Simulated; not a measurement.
# LaAg: a phonon dispersion with imaginary modes

LaAg in the cubic space group Pm3̄m; a = 3.753 Å. Frequencies computed with PBEsol by density-functional perturbation theory on 4 × 4 × 4 wavevectors (a plane-wave cutoff of 420 eV and 12 × 12 × 12 k-points), at the computed lattice constants.

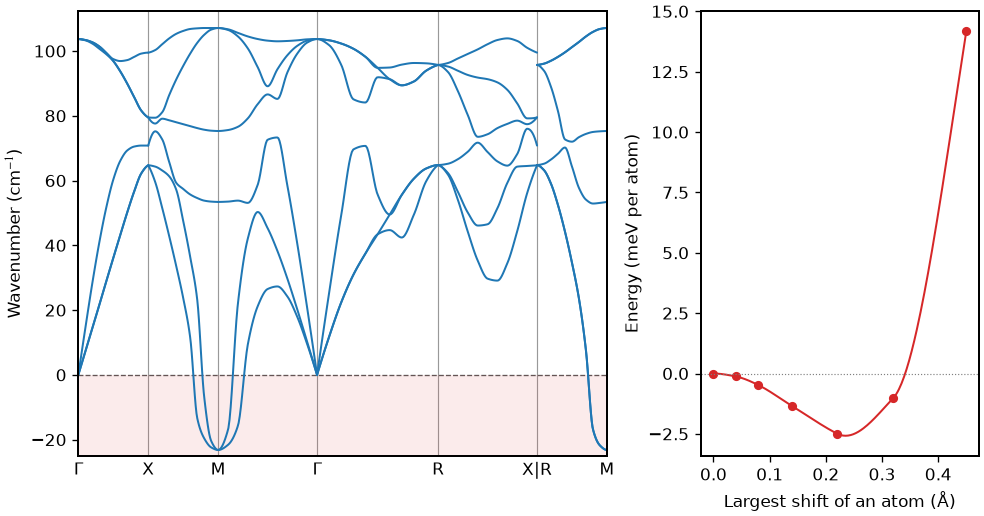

What lies below zero in the plot are imaginary frequencies. Two branches dip below zero; the softest mode has 23.2i cm⁻¹, at M. In the harmonic approximation the energy therefore falls when the atoms are displaced along that mode, so this structure of LaAg isn't a minimum of the energy with PBEsol. In it Ag has 70 % of the kinetic energy. The right-hand panel shows the energy as the atoms are moved along this pattern in the fixed cell: it falls to −2.5 meV per atom at a shift of about 0.22 Å and then rises again, one side of a double well. So small an imaginary frequency can change sign with the volume or the settings. Whether the structure survives at higher temperature isn't settled by this: that takes anharmonic calculations.

The run (DFPT phonons, PBEsol, LaAg, 2 atoms, k-mesh 12×12×12, cutoff 420 eV, q-mesh 4×4×4) took 7.4 min on 4 threads of Arm Neoverse V2, shared host.
